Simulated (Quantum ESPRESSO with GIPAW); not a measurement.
# Chemical-shift anisotropy of ¹⁹F in RbAlF₄

RbAlF₄, tetragonal, space group P4/mmm (No. 123). The magnetic shielding tensors come from a GIPAW calculation (PBEsol, Quantum ESPRESSO), after the atoms had been relaxed in the given cell. Shifts (zero: CFCl₃) follow from the shieldings by a line fitted to 14 measured values of other solids, which scatter about it by 7.1 ppm. The plot shows what one of the F sites, F(2), would give in a powder that doesn't spin, from the shielding tensor alone; couplings to other nuclei are left out, and 0.90 ppm of broadening is added. The tensor is scaled by the slope of the line, as the shift is.

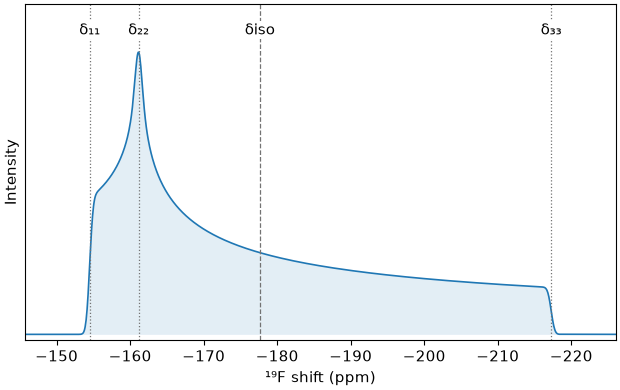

F(2) has two Al at 1.83 Å. The pattern begins at δ₁₁ = −154.5 ppm, peaks at δ₂₂ = −161.1 ppm and ends at δ₃₃ = −217.3 ppm: the shifts with the field along each of the tensor's own axes. The span is 62.8 ppm and the skew 0.79. Fast spinning at the magic angle would gather all this into one line at the mean, −177.6 ppm.

Wall times in the study that this comes from, which may hold more runs than are used here (PBEsol, RbAlF4, 6 atoms, k-mesh 5×5×3, cutoff 55 Ry), all on 4 MPI ranks of Arm Neoverse V1, shared host:

| program | run | wall time |
| --- | --- | --- |
| Quantum ESPRESSO's pw.x | SCF | 15 s |
| Quantum ESPRESSO's gipaw.x | NMR shieldings | 2 min |

Each time is that of one step. Some steps read the files of earlier runs, which need not all be listed here.

[This study's Quantum ESPRESSO runs used a patched development version (8.0dev).]
